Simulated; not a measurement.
# Pt₂Te₃: crystal structure

Pt₂Te₃ (space group R3̄m, No. 166); a = 4.012 Å and c = 50.403 Å. This is the relaxed structure, by PBEsol.

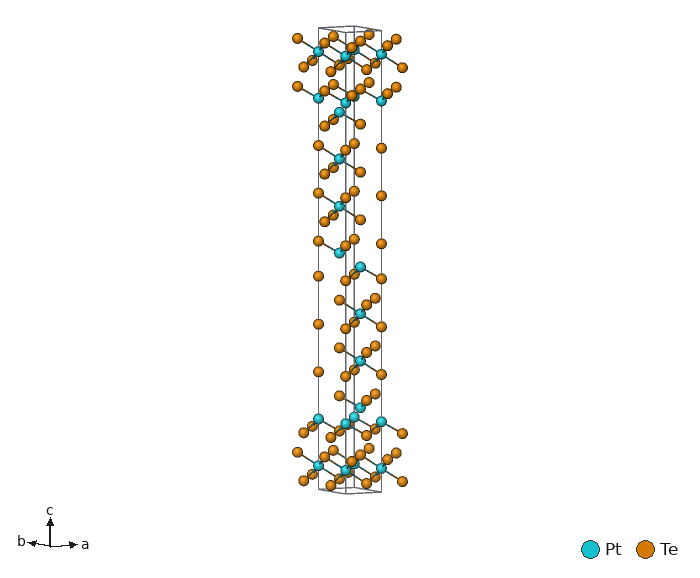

The frame is the conventional cell. Atoms beyond the cell are drawn where they complete the neighbours of those inside.

Of the 12 Pt atoms in the cell, 6 have six Te neighbours, 2.68–2.69 Å away, at the corners of a distorted octahedron. The other 6 have three Te neighbours, 2.61 Å away. Each Te is bound to three Pt. The bonds drawn link the atoms into layers; none run from one layer to the next.

The conventional cell holds 6 formula units in 702.5 Å³, which makes a density of 10.96 g/cm³. Whether Pt₂Te₃ takes this structure at room conditions isn't tested here.

Cost of the run (cell relaxation, PBEsol, Te3Pt2, 10 atoms, k-mesh 11×11×3, cutoff 420 eV): 3.4 min of wall time on 4 threads of Arm Neoverse V1, shared host.
